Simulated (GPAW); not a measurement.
# Monolayer T-HfTe2: surface electronic structure, part 2 of 3

How far below the vacuum do the levels of monolayer T-HfTe2 lie, and where along the normal do they sit? Spin–orbit coupling is left out of the bands unless a step names it.

What experiments report for this system:
- Band energy, lower Te 5p valence band against Fermi level: -0.57 eV (ARPES; single layer grown by MBE on HOPG; 10 K; Measured in the low-temperature CDW state, relative to the Fermi level rather than the valence band top; passing remark). “Observation of possible excitonic charge density waves and metal-insulator transitions in atomically thin semimetals”, 2024, arxiv:2401.13886.

GPAW 26.7.0; DFT, LDA, PAW datasets of GPAW, plane waves, scalar-relativistic.

So far. Step 2 (The crystal that the slab is cut from): The DOS rests on a finite mesh, so a small value at the Fermi level is uncertain.

## 3. Relaxing the atoms

System of this step: HfTe2. The cell holds 3 atoms: 2 Te and 1 Hf. Its edges and angles: a = 3.992 Å, b = 3.992 Å, c = 18.478 Å, α = 90.0°, β = 90.0°, γ = 120.0°. It derives from HfTe2. How the cell was made: sheets cut from a layered crystal; 1 sheet. Regions: L1, 1 atom (1 Te); L2, 1 atom (1 Hf); L3, 1 atom (1 Te). Vacuum lies along c.

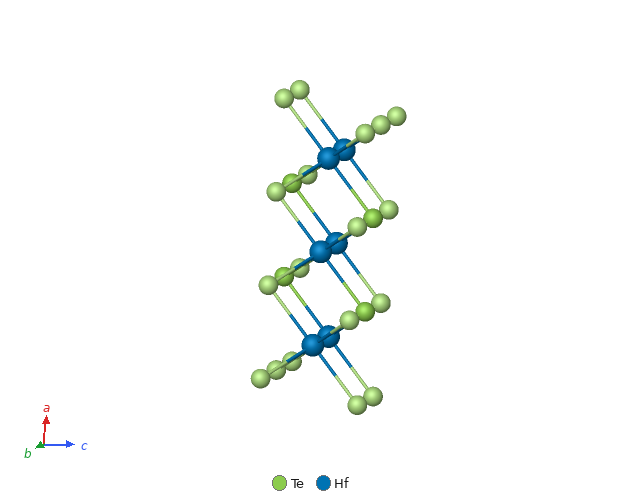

The cell of this step (tellurium green, hafnium blue). 2×1×1 cells are drawn. Some periodic images of atoms are drawn too.

The cut or typed positions aren't at rest, and spectra shift with geometry, so the relaxation comes first.

The input, run.py:

```python
import json
import numpy as np
from ase import Atoms
from ase.parallel import paropen
from gpaw import GPAW, PW, FermiDirac, Mixer, MixerDif, setup_paths
from ase.constraints import FixAtoms
from ase.optimize import BFGS
from ase.filters import FrechetCellFilter

atoms = Atoms(['Te', 'Hf', 'Te'],
              cell=[[3.9924, 0.0, 0.0], [-1.9962, 3.45752, 0.0], [0.0, 0.0, 18.478216]],
              scaled_positions=[[0.333333, 0.666667, 0.594117], [0.0, 0.0, 0.5], [0.666667, 0.333333, 0.405883]],
              pbc=(True, True, True))
params = dict(mode=PW(420),
              xc='LDA',
              kpts={'size': (12, 12, 1), 'gamma': True},
              occupations=FermiDirac(0.05),
              nbands=-8,
              maxiter=200,
              txt='gs.txt',
              mixer=Mixer(0.05, 8, 80))
atoms.calc = calc = GPAW(**params)
opt = BFGS(FrechetCellFilter(atoms, mask=[1, 1, 0, 0, 0, 1]), trajectory='relax.traj', logfile='relax.log')
done = opt.run(fmax=0.03, steps=45)
atoms.get_potential_energy()
ef = calc.get_fermi_level()
nk, ns = len(calc.get_ibz_k_points()), calc.get_number_of_spins()
out = dict(free=atoms.get_potential_energy(force_consistent=True), ef=ef, nel=calc.get_number_of_electrons(), cell=atoms.cell[:], frac=atoms.get_scaled_positions(wrap=False),
           eig=[[calc.get_eigenvalues(k, s) for k in range(nk)] for s in range(ns)], forces=atoms.get_forces(apply_constraint=False), done=bool(done))
out['v'] = calc.get_electrostatic_potential().mean(axis=(0, 1))
with paropen('out.json', 'w') as f:
    json.dump(out, f, default=lambda a: a.tolist())
```

Launch:

```
> OMP_NUM_THREADS=1 mpirun -n 4 gpaw python run.py > run.log
```

Numbers of over 12 decimals in the logs are rounded to 6 here.

What it wrote:

```text
__  _  _
 | _ |_)|_||  |
 |__||  | ||/\| - 26.7.0

units:  Angstrom and eV
cores:  4
OpenMP: True

Versions:

Paths:

Git-hashes:

OMP_NUM_THREADS: 1

Environment variables:
  GPAW_CPUPY:          False
  GPAW_DEBUG:          False
  GPAW_MPI_BACKEND:    cgpaw
  GPAW_MPI_OPTIONS:    None
  GPAW_NO_C_EXTENSION: False
  GPAW_NO_GPU_MPI:     False
  GPAW_TRACE:          False
  GPAW_USE_GPUS:       False

Input parameters:
  mode=PW(ecut=420.0),
  kpts=MonkhorstPack(size=(12, 12, 1), gamma=True),
  maxiter=200,
  mixer=Pulay(name='pulay', nmaxold=8, beta=0.05, weight=80, sigma=0.015, g_ss=None),
  nbands=-8,
  occupations=Occupations(name='fermi-dirac', width=0.05, fixmagmom=False),
  xc=XC(name='LDA')

Diagonalizing LCAO Hamiltonian
Converting LCAO to pw mode

         Te

       Hf

             Te

Atoms  # Å, Bohr magnetons
|   | symbol |         x |        y |         z |    initial magnetic moments |
|---|--------|-----------|----------|-----------|-----------------------------|
| 0 |     Te | -0.000002 | 2.305014 | 10.978222 | ( 0.0000,  0.0000,  0.0000) |
| 1 |     Hf |  0.000000 | 0.000000 |  9.239108 | ( 0.0000,  0.0000,  0.0000) |
| 2 |     Te |  1.996202 | 1.152506 |  7.499994 | ( 0.0000,  0.0000,  0.0000) |

Unit cell  # Å
| periodic |         x |        y |         z |   lengths |     angles |
|----------|-----------|----------|-----------|-----------|------------|
|      yes |  3.992400 | 0.000000 |  0.000000 |  3.992400 |  90.000000 |
|      yes | -1.996200 | 3.457520 |  0.000000 |  3.992400 |  90.000000 |
|      yes |  0.000000 | 0.000000 | 18.478216 | 18.478216 | 119.999999 |

Number of symmetries: 2
Symmetry operations  # r_c * U_cc + t_c -> r_c
|   | kind |            matrix            |
|---|------|------------------------------|
| 0 |  E   |  1, 0, 0,  0, 1, 0,  0, 0, 1 |
| 1 |  i   | -1, 0, 0,  0,-1, 0,  0, 0,-1 |

BZ-sampling:
  Number of BZ points: 144
  Number of IBZ points: 74

  Monkhorst-Pack size: [12, 12, 1]
  Monkhorst-Pack shift: [0.041667, 0.041667, 0.0]

K-points  # in reciprocal-cell coordinates
|     |                                coordinates |     weight |
|-----|--------------------------------------------|------------|
|   0 | ( -0.00000000,  -0.00000000,   0.00000000) | 0.00694444 |
|   1 | ( -0.00000000,   0.08333333,   0.00000000) | 0.01388889 |
|   2 | ( -0.00000000,   0.16666667,   0.00000000) | 0.01388889 |
|   3 | ( -0.00000000,   0.25000000,   0.00000000) | 0.01388889 |
|   4 | ( -0.00000000,   0.33333333,   0.00000000) | 0.01388889 |
|   5 | ( -0.00000000,   0.41666667,   0.00000000) | 0.01388889 |
|   6 | ( -0.00000000,   0.50000000,   0.00000000) | 0.00694444 |
|   7 | (  0.08333333,  -0.41666667,   0.00000000) | 0.01388889 |
|   8 | (  0.08333333,  -0.33333333,   0.00000000) | 0.01388889 |
|   9 | (  0.08333333,  -0.25000000,   0.00000000) | 0.01388889 |
| ... |                                            |            |
|  73 | (  0.50000000,   0.50000000,   0.00000000) | 0.00694444 |

Plane wave coefficients: 5041
Cutoff: 420.0 eV

Spin-components: 1 (collinear spins)
Bands:           20
Projectors:      16
Spin-degeneracy: 2
Datatype:        complex128

  Storage: CPU
  Wave functions: 119_370_880 bytes (29_842_720 per core)
  Projectors: 137_276_512 bytes (34_319_128 per core)

Parallelization:
  kpt:    4
  domain: 1
  band:   1

Density:
  Valence electrons: 24.0
  Components: 1
  Grid points: [20 20 90]
  Charge: 0.0  # |e|

Potential:
  Grid points: [20 20 90]

species:
  Te:
    name:    Tellurium
    Z:       52.0
    valence: 6
    core:    46
    charge:  0.0  # [|e|]
    file:    Te.LDA.gz
    compensation charges:
      type: gauss
      rc: 0.36  # [Å]
      lmax: 2
    cutoffs:
      filter: 2.09  # [Å]
      core: 3.17  # [Å]
    projectors
    | kind |    occ | energy [eV] | rcut [Å] |
    |------|--------|-------------|----------|
    |   5s |  2.000 |     -15.337 |    1.180 |
    |   5p |  4.000 |      -6.113 |    1.196 |
    |    s |        |      11.875 |    1.180 |
    |    p |        |      21.098 |    1.196 |
    |    d |        |       0.000 |    1.238 |

    Using partial waves for Te as LCAO basis

  Hf:
    name:    Hafnium
    Z:       72.0
    valence: 12
    core:    60
    charge:  0.0  # [|e|]
    file:    Hf.LDA.gz
    compensation charges:
      type: gauss
      rc: 0.41  # [Å]
      lmax: 2
    cutoffs:
      filter: 2.36  # [Å]
      core: 4.02  # [Å]
    projectors
    | kind |    occ | energy [eV] | rcut [Å] |
    |------|--------|-------------|----------|
    |   5s |  2.000 |     -66.988 |    1.397 |
    |   6s |  2.000 |      -5.250 |    1.397 |
    |   5p |  6.000 |     -35.740 |    1.307 |
    |   6p |  0.000 |      -1.470 |    1.307 |
    |   5d |  2.000 |      -2.880 |    1.334 |
    |    d |        |      24.331 |    1.334 |

    Using partial waves for Hf as LCAO basis

Reference energy: -778916.320775  # eV

eigensolver:
  PPCG
  Converge bands: occupied
  niter=2

density mixing:
  Pulay-Mixer
  Linear mixing parameters: 0.05
  Old densities: 8
  Fourier metric: weight=80, sigma=0.015

occupation numbers:
  Fermi-Dirac:
    width: 0.0500  # eV

poisson solver:
  ecut: 3360.0  # eV

xc functional:
  name: None

Initialization done in: 2.453 s

convergence criteria:
- Maximum [total energy] change in last 3 cyles: 0.0005 eV / valence electron
- Maximum integral of absolute [dens]ity change: 0.0001 electrons / valence electron
- Maximum integral of absolute [eigenst]ate change: 4e-08 eV^2 / valence electron
maximum number of iterations: 200

SCF iterations
|iter     |     time |      energy | eigst |  dens |
|---------|----------|-------------|-------|-------|
|iter:   1|       0s |  -18.545718 | -0.22 |       |
|iter:   2|       1s |  -18.473446 | -1.94 | -1.13 |
|iter:   3|       2s |  -18.271040 | -1.74 | -1.18 |
|iter:   4|       4s |  -18.228784 | -2.54 | -1.38 |
|iter:   5|       5s |  -18.223346 | -2.80 | -1.55 |
|iter:   6|       6s |  -18.225702c| -2.95 | -1.72 |
|iter:   7|       8s |  -18.221305c| -3.36 | -2.13 |
|iter:   8|       9s |  -18.222309c| -3.92 | -2.75 |
|iter:   9|      10s |  -18.221189c| -4.11 | -2.47 |
|iter:  10|      11s |  -18.221179c| -5.32 | -3.66 |
|iter:  11|      13s |  -18.221185c| -5.94 | -3.76 |
|iter:  12|      14s |  -18.221183c| -6.60 | -4.33c|
|iter:  13|      15s |  -18.221183c| -6.98 | -4.45c|
|iter:  14|      17s |  -18.221184c| -7.45c| -4.84c|

Converged in 14 steps
SCF loop duration: 18.027 s (1.288 s/step)
Energy contributions relative to reference atoms: (reference = -778916.320775)

Energy contributions:
[...]
Entropy:          -0.006185
  Spinorbit:         0.000000
  ----------------------------
  Free energy:     -18.312625
  Extrapolated:    -18.309532

dipole moment: (-7.006725, -12.136004, -0.000609)  # |e|*Ang

Fermi level: -0.733
Eigenvalues  # (at kpt = [-0.000, -0.000, 0.000])
| band index |      eig [eV] | occ [0-2] |
|------------|---------------|-----------|
[...]
|        ... |               |           |
[...]
|        ... |               |           |
[...]
No gap
No difference between direct/indirect transitions

Stress tensor  # eV/Ang^3
|         x |         y |        z |
|-----------|-----------|----------|
[...]
Stress computation time: 1.500  # s

Forces  # eV/Ang
|        x |        y |        z |
|----------|----------|----------|
| -0.00000 |  0.00000 | -0.07308 |  # Te   0
|  0.00000 |  0.00000 |  0.00000 |  # Hf   1
|  0.00000 | -0.00000 |  0.07308 |  # Te   2

Force computation time: 0.137  # s
Interpolating wave functions to new cell

         Te

       Hf

             Te

Atoms  # Å, Bohr magnetons
|   | symbol |         x |        y |         z |    initial magnetic moments |
|---|--------|-----------|----------|-----------|-----------------------------|
| 0 |     Te | -0.000000 | 2.208912 | 11.014474 | ( 0.0000,  0.0000,  0.0000) |
| 1 |     Hf |  0.000000 | 0.000000 |  9.239108 | ( 0.0000,  0.0000,  0.0000) |
| 2 |     Te |  1.912973 | 1.104454 |  7.463742 | ( 0.0000,  0.0000,  0.0000) |

Unit cell  # Å
| periodic |         x |         y |         z |   lengths |     angles |
|----------|-----------|-----------|-----------|-----------|------------|
|      yes |  3.825947 | -0.000001 |  0.000000 |  3.825947 |  90.000000 |
|      yes | -1.912974 |  3.313367 |  0.000000 |  3.825947 |  90.000000 |
|      yes |  0.000000 |  0.000000 | 18.478216 | 18.478216 | 120.000026 |

Number of symmetries: 2
Symmetry operations  # r_c * U_cc + t_c -> r_c
|   | kind |            matrix            |
|---|------|------------------------------|
| 0 |  E   |  1, 0, 0,  0, 1, 0,  0, 0, 1 |
| 1 |  i   | -1, 0, 0,  0,-1, 0,  0, 0,-1 |

BZ-sampling:
  Number of BZ points: 144
  Number of IBZ points: 74

  Monkhorst-Pack size: [12, 12, 1]
  Monkhorst-Pack shift: [0.041667, 0.041667, 0.0]

K-points  # in reciprocal-cell coordinates
|     |                                coordinates |     weight |
|-----|--------------------------------------------|------------|
[...]
|   3 | ( -0.00000000,   0.25000000,   0.00000000) | 0.01388889 |
|   4 | ( -0.00000000,   0.33333333,   0.00000000) | 0.01388889 |
|   5 | ( -0.00000000,   0.41666667,   0.00000000) | 0.01388889 |
|   6 | ( -0.00000000,   0.50000000,   0.00000000) | 0.00694444 |
|   7 | (  0.08333333,  -0.41666667,   0.00000000) | 0.01388889 |
|   8 | (  0.08333333,  -0.33333333,   0.00000000) | 0.01388889 |
|   9 | (  0.08333333,  -0.25000000,   0.00000000) | 0.01388889 |
| ... |                                            |            |
|  73 | (  0.50000000,   0.50000000,   0.00000000) | 0.00694444 |

Plane wave coefficients: 4619
Cutoff: 420.0 eV

Spin-components: 1 (collinear spins)
Bands:           20
Projectors:      16
Spin-degeneracy: 2
Datatype:        complex128

  Storage: CPU
  Wave functions: 109_141_120 bytes (27_285_280 per core)
  Projectors: 125_512_288 bytes (31_378_072 per core)

Parallelization:
  kpt:    4
  domain: 1
  band:   1

Density:
  Valence electrons: 24.0
  Components: 1
  Grid points: [20 20 90]
  Charge: 0.0  # |e|

Potential:
  Grid points: [20 20 90]

species:
  Te:
    name:    Tellurium
    Z:       52.0
    valence: 6
    core:    46
    charge:  0.0  # [|e|]
    file:    Te.LDA.gz
    compensation charges:
      type: gauss
      rc: 0.36  # [Å]
      lmax: 2
    cutoffs:
      filter: 2.09  # [Å]
      core: 3.17  # [Å]
    projectors
    | kind |    occ | energy [eV] | rcut [Å] |
    |------|--------|-------------|----------|
    |   5s |  2.000 |     -15.337 |    1.180 |
    |   5p |  4.000 |      -6.113 |    1.196 |
    |    s |        |      11.875 |    1.180 |
    |    p |        |      21.098 |    1.196 |
    |    d |        |       0.000 |    1.238 |

    Using partial waves for Te as LCAO basis

  Hf:
    name:    Hafnium
    Z:       72.0
    valence: 12
    core:    60
    charge:  0.0  # [|e|]
    file:    Hf.LDA.gz
    compensation charges:
      type: gauss
      rc: 0.41  # [Å]
      lmax: 2
    cutoffs:
      filter: 2.36  # [Å]
      core: 4.02  # [Å]
    projectors
    | kind |    occ | energy [eV] | rcut [Å] |
    |------|--------|-------------|----------|
    |   5s |  2.000 |     -66.988 |    1.397 |
    |   6s |  2.000 |      -5.250 |    1.397 |
    |   5p |  6.000 |     -35.740 |    1.307 |
    |   6p |  0.000 |      -1.470 |    1.307 |
    |   5d |  2.000 |      -2.880 |    1.334 |
    |    d |        |      24.331 |    1.334 |

    Using partial waves for Hf as LCAO basis

Reference energy: -778916.320775  # eV

eigensolver:
  PPCG
  Converge bands: occupied
  niter=2

density mixing:
  Pulay-Mixer
  Linear mixing parameters: 0.05
  Old densities: 8
  Fourier metric: weight=80, sigma=0.015

occupation numbers:
  Fermi-Dirac:
    width: 0.0500  # eV

poisson solver:
  ecut: 3360.0  # eV

xc functional:
  name: None

Initialization done in: 0.479 s

convergence criteria:
- Maximum [total energy] change in last 3 cyles: 0.0005 eV / valence electron
- Maximum integral of absolute [dens]ity change: 0.0001 electrons / valence electron
- Maximum integral of absolute [eigenst]ate change: 4e-08 eV^2 / valence electron
maximum number of iterations: 200

SCF iterations
|iter     |     time |      energy | eigst |  dens |
|---------|----------|-------------|-------|-------|
|iter:   1|     105s |  -18.351719 | -1.49 |       |
|iter:   2|     106s |  -18.338521 | -3.33 | -1.76 |
|iter:   3|     108s |  -18.320142 | -3.21 | -1.84 |
|iter:   4|     109s |  -18.311806 | -3.48 | -2.06 |
|iter:   5|     110s |  -18.311489c| -4.43 | -2.61 |
|iter:   6|     112s |  -18.311211c| -4.50 | -2.69 |
|iter:   7|     113s |  -18.311206c| -5.33 | -3.17 |
|iter:   8|     114s |  -18.311187c| -5.33 | -3.11 |
|iter:   9|     116s |  -18.311188c| -6.17 | -4.00c|
|iter:  10|     117s |  -18.311188c| -6.76 | -3.99 |
|iter:  11|     118s |  -18.311188c| -7.22 | -4.28c|
|iter:  12|     119s |  -18.311188c| -7.63c| -4.79c|

Converged in 12 steps
SCF loop duration: 15.349 s (1.279 s/step)
Energy contributions relative to reference atoms: (reference = -778916.320775)

Energy contributions:
  Kinetic:          31.526567
  Coulomb:         -31.294483
  Zero:             -0.222522
  External:          0.000000
  Xc:              -18.317869
  Entropy:          -0.005761
  Spinorbit:         0.000000
  ----------------------------
  Free energy:     -18.314068
  Extrapolated:    -18.311188

dipole moment: (-6.957568, -12.050861, -0.000609)  # |e|*Ang

Fermi level: -0.684
Eigenvalues  # (at kpt = [-0.000, -0.000, 0.000])
| band index |      eig [eV] | occ [0-2] |
|------------|---------------|-----------|
[...]
|        ... |               |           |
[...]
|         14 |         0.356 |     0.000 |
|         15 |         3.366 |     0.000 |
|         16 |         3.832 |     0.000 |
|         17 |         3.832 |     0.000 |
|        ... |               |           |
|         19 |         4.429 |     0.000 |

No gap
No difference between direct/indirect transitions

Stress tensor  # eV/Ang^3
|         x |         y |        z |
|-----------|-----------|----------|
| -0.000042 | -0.000000 | 0.000000 |
| -0.000000 | -0.000042 | 0.000000 |
|  0.000000 |  0.000000 | 0.000579 |

Stress computation time: 1.246  # s

Forces  # eV/Ang
|        x |        y |        z |
|----------|----------|----------|
| -0.00000 |  0.00000 | -0.00883 |  # Te   0
|  0.00000 |  0.00000 |  0.00000 |  # Hf   1
|  0.00000 | -0.00000 |  0.00883 |  # Te   2

Force computation time: 0.155  # s
```

It took 2.1 min on 4 MPI ranks of Intel Xeon 6975P-C (Granite Rapids), shared host.

The steps of the relaxation:

```csv
step,energy less that of the first step (eV),largest force (eV/Å),volume (Å³)
1,0.0000,0.4013,255.07
2,-0.0222,0.2878,253.01
3,-0.0665,0.3030,242.96
4,-0.0690,0.2635,243.05
5,-0.0835,0.0622,240.27
6,-0.0883,0.0731,237.47
7,-0.0900,0.0088,234.24
```

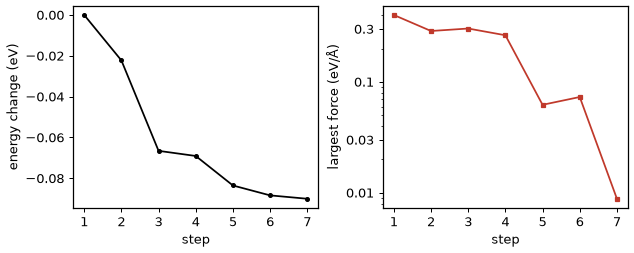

Energy and largest force along the relaxation.

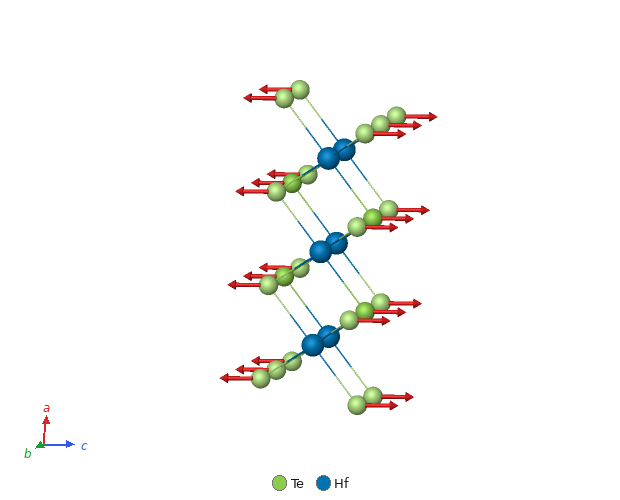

Displacements in the relaxation, exaggerated, measured against the changing cell; the longest in the cell stands for 0.04 Å. 2×1×1 cells are drawn. Some periodic images of atoms are drawn too.

```csv
cell as run,before,after,change
a (Å),3.992,3.826,-4.2 %
b (Å),3.992,3.826,-4.2 %
```

The atoms that moved most (Å, along periodic axes as changes of fractional coordinates times the final cell, across vacuum about the mean position):

```csv
atom,dx,dy,dz,length
Te1,0.000,0.000,0.036,0.036
Te3,0.000,0.000,-0.036,0.036
```

Final coordinates:

```xyz
3
Lattice="3.8259 0.0000 0.0000 -1.9130 3.3134 0.0000 0.0000 0.0000 18.4782" Properties=species:S:1:pos:R:3
Te    0.0000    2.2089   11.0145
Hf    0.0000    0.0000    9.2391
Te    1.9130    1.1045    7.4637
```

Numbers from this step:

```yaml
free_energy: -18.31 eV
fermi_energy: -0.6842 eV
work_function_upper_face: 4.974 eV
work_function_lower_face: 4.974 eV
```

The relaxation ends with a reported largest force of 0.0088 eV/Å.

(Part 2 of 3 ends here.)

[Logs are printed without paths, hosts, clocks, repeated set-up lines and the standing remarks that a program may print on its own settings, such as how far it seeks lower states.]

[Hosts, paths, dates, database ids (printed as entryN), source tags and the programs' standing remarks are cut or masked in the printed files.]

[Maps of the electrostatic potential energy from the unnamed code leave out the sawtooth potential of an applied field or a dipole correction, so their vacuum need not be flat; work functions include it.]
